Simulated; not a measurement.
# MoRuP: Eliashberg function

MoRuP in the orthorhombic space group Pnma, with a = 5.973 Å, b = 3.851 Å and c = 6.916 Å. Computed with PBEsol: phonons by linear response on 2 × 4 × 2 wavevectors and couplings interpolated to an 8 × 16 × 8 mesh, at the computed lattice constants.

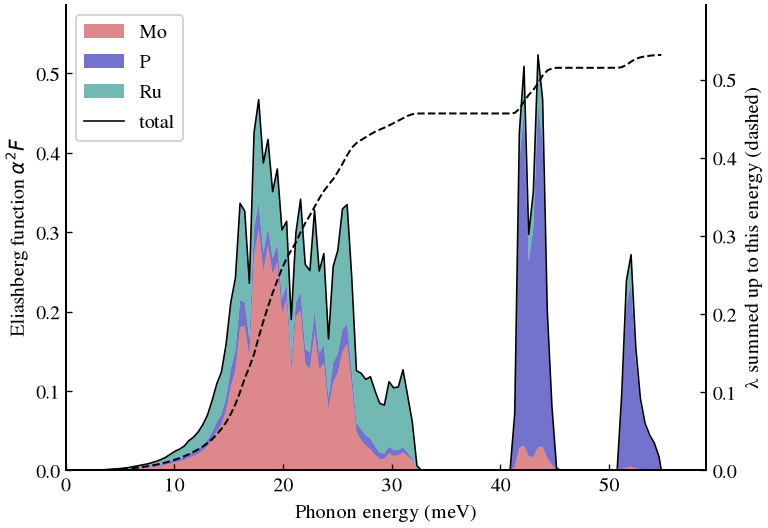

α²F counts the phonons at each energy, weighted by how strongly they scatter electrons at the Fermi level; λ is twice the integral of α²F(ω)/ω. The dashed line ends at λ = 0.53. Phonons under 20.2 meV supply half of it. Mo accounts for 46 % of λ. The logarithmic mean of the phonon energies, weighted by the coupling, is 21.4 meV. With μ* = 0.1 for the Coulomb repulsion the Allen–Dynes formula turns these numbers into a superconducting transition near 4 K, an estimate that depends strongly on λ and μ*.

Cost of the run (DFPT phonons and electron-phonon coupling, PBEsol, MoPRu, 12 atoms, k-mesh 6×8×6, cutoff 420 eV, q-mesh 2×4×2, dense mesh 8×16×8): 8.6 min of wall time on 1 × NVIDIA GB200 (shared by up to 2 runs) with 16 threads of Arm Neoverse V2, shared host.
